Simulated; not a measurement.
# Neighbours in MgO, shell by shell

MgO (space group P6₃/mmc, No. 194), with a = 3.494 Å and c = 4.194 Å. This is the relaxed structure, by PBEsol.

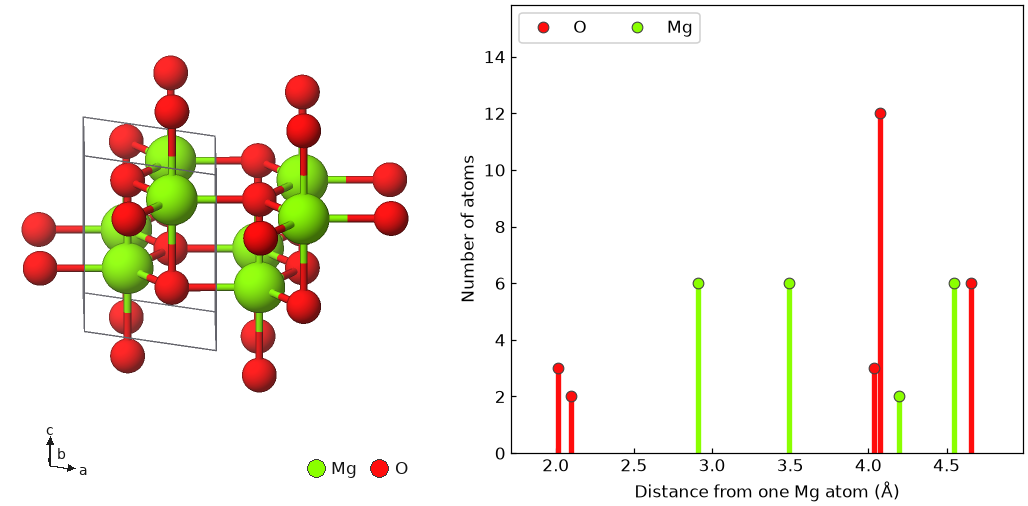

Counting outward from one Mg, the atoms come in shells: 3 O at 2.02 Å, 2 O at 2.10 Å, 6 Mg at 2.91 Å and 6 Mg at 3.49 Å. A pair distribution function has its peaks at these distances, each broadened by the atoms' motion. The nearest other Mg atoms lie 2.91 Å away, 1.44 times as far as the first shell.

```
distance (Å)  element  atoms
       2.017        O      3
       2.097        O      2
       2.910       Mg      6
       3.494       Mg      6
       4.034        O      3
       4.075        O     12
       4.194       Mg      2
       4.547       Mg      6
       4.654        O      6
```

This is not the usual form of MgO, which has the space group Fm3̄m.

The run (cell relaxation, PBEsol, MgO, 4 atoms, k-mesh 9×9×6, cutoff 420 eV) took 4.3 s on 2 threads of Arm Neoverse N1, shared host.
